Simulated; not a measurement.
**La2O3 (P-62m): convergence test of the plane-wave cutoff, by script**

How high a cutoff does La2O3 (P-62m) need? Wanted for La2O3 (P-62m): a convergence test of the plane-wave cutoff.

Program: the Python package of the program. Level of theory: DFT PBE, plane waves, PAW. These are calculated values, not measurements.

### Step 1. Starting point

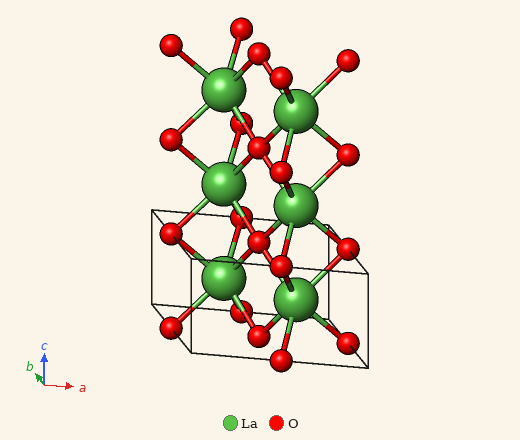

The structure that the script starts from, seen slightly off an axis (lanthanum green, oxygen red). 1×1×3 cells are drawn. Atoms on cell faces are repeated.

The script reads la2o3.extxyz:

```xyz
5
Lattice="6.26678028 0.0 0.0 -3.13339014 5.42719092 0.0 0.0 0.0 3.299766" Properties=species:S:1:pos:R:3 pbc="T T T"
La   -0.00000003    3.61812730    1.64988300
La    3.13339017    1.80906362    1.64988300
O     1.54158408    2.67010195    0.00000000
O    -1.59180606    2.75708897    0.00000000
O     3.18361212    0.00000000    0.00000000
```

### Step 2. The code

The input, ecut.py:

```python
"""Cutoff test for La2O3."""

import dft as az
from tabulate import tabulate

cell = az.Crystal.from_extxyz("la2o3.extxyz")

job = (
    cell.calculation()
    .kpoints(spacing=0.44)
    .occupations("fixed")
    .forces()
    .stress()
)

rows = []
for value in [250, 350, 450, 550, 650]:
    r = job.basis(value).run(threads=1, pin="off").report
    rows.append((value, r["free_energy_ev"] / len(r["lattice"]["sites"]), r["n_iterations"], sum(r["stress_gpa"][i][i] for i in range(3)) / 3, max(abs(f) for row in r["forces_ev_ang"] for f in row), r["n_pw"]))

print(tabulate(rows, headers=["cutoff (eV)", "F/atom (eV)", "iterations", "P (GPa)", "max force (eV/A)", "plane waves"], floatfmt=".4f", tablefmt="simple"))

# the last row is the reference
for row in rows[:-1]:
    shift = 1000 * (row[1] - rows[-1][1])
    print(f"{row[0]}: {shift:+.2f} meV/atom" + ("  (within 1 meV)" if abs(shift) < 1 else ""))
```

### Step 3. The input behind the calls

The package turns the script's settings into the engine's input (first run):

```yaml
crystal:
  lattice:
    - [6.26678028, 0.0, 0.0]
    - [-3.13339014, 5.42719092, 0.0]
    - [0.0, 0.0, 3.299766]
  atoms:
    - { symbol: La, position: [0.3333333303887599, 0.6666666703518143, 0.5] }
    - { symbol: La, position: [0.6666666696112401, 0.3333333296481857, 0.5] }
    - { symbol: O, position: [0.4919859995924929, 0.4919859996375436, 0.0] }
    - { symbol: O, position: [-4.505069452072659e-11, 0.5080140003624564, 0.0] }
    - { symbol: O, position: [0.5080140004525577, 0.0, 0.0] }
basis:
  ecutwfc: 250.0
kpoints:
  mp_grid:
    kspacing: 0.44
scf:
  occupations:
    method: fixed
output:
  forces: true
  stress: true
```

### Step 4. The run

On the command line:

```sh
> python ecut.py
```

Output:

```text
DeckWarning: basis.ecutwfc = 250 eV is below the records' recommended 420 eV, and the density's cutoff is lower with it unless basis.ecutrho_ratio is high enough to keep the records' density cutoff: compare with a run at a higher cutoff
DeckWarning: basis.ecutwfc = 350 eV is below the records' recommended 420 eV, and the density's cutoff is lower with it unless basis.ecutrho_ratio is high enough to keep the records' density cutoff: compare with a run at a higher cutoff
  cutoff (eV)    F/atom (eV)    iterations    P (GPa)    max force (eV/A)    plane waves
-------------  -------------  ------------  ---------  ------------------  -------------
          250     -2840.9700             8     3.7487              0.0307            981
          350     -2842.1442             7     2.0717              0.0468           1667
          450     -2842.1993             7     2.1078              0.0459           2447
          550     -2842.2001             7     2.1060              0.0460           3295
          650     -2842.2004             7     2.1027              0.0460           4207
250: +1230.38 meV/atom
350: +56.18 meV/atom
450: +1.04 meV/atom
550: +0.30 meV/atom  (within 1 meV)
```

(Warnings from the package without file and line.)

Wall time 8.4 s (1 thread, shared host).

### Step 5. What changed from run to run

The engine's inputs for some of the other runs:

Run 2, against run 1:

```diff
@@ -13 +13 @@
-  ecutwfc: 250.0
+  ecutwfc: 350.0
```

Run 3, against run 1:

```diff
@@ -13 +13 @@
-  ecutwfc: 250.0
+  ecutwfc: 450.0
```

Run 4, against run 1:

```diff
@@ -13 +13 @@
-  ecutwfc: 250.0
+  ecutwfc: 550.0
```

Lines on the test bed's own set-up are left out of the output.

### Step 6. What each run gave

The 5 runs, in the order started:

```
run  cutoff (eV)  energy from run 5 (meV/atom)  pressure (GPa)  gap on the mesh (eV)  SCF cycles  CPU time (s)
  1          250                       1230.38            3.75                  1.78           8          0.91
  2          350                         56.18            2.07                  1.78           7           1.1
  3          450                          1.04            2.11                  1.78           7           1.5
  4          550                          0.30            2.11                  1.78           7             2
  5          650                          0.00            2.10                  1.78           7           2.3
```

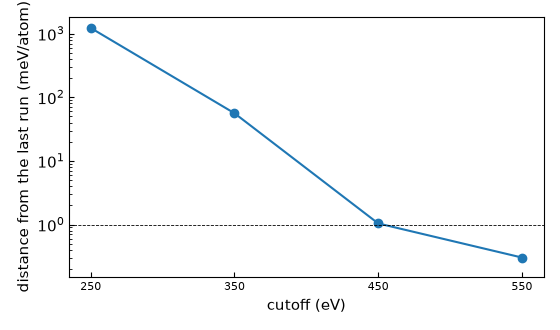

How far each run lies from the last one; the dashed line marks 1 meV/atom.

### Step 7. Results

| quantity | value |
| --- | --- |
| runs compared | 5 |
| last run but one, from the last | +0.30 meV/atom |
| within 5 meV/atom of the last run from | 450 |

**Reading.** Runs 1, 2: each has a cutoff under the recommended one, so what rests on them isn't a property of the system. From 550 eV on it stays within 1 meV an atom of the value at 650 eV; the first row (250 eV) is off by 1230.4 meV and the last but one by 0.30 meV. The energy falls steadily, as expected when plane waves are added. The pressure moves from 3.75 to 2.10 GPa (the program's stress holds a Pulay correction, so it settles early). Notes:
- Pressure is positive in compression.
- No functional is typed, so the default, PBE, holds.
- This cell is a computed structure, which may not be the phase found in nature.
- Shifts are counted from the last row, which is itself no proven limit.
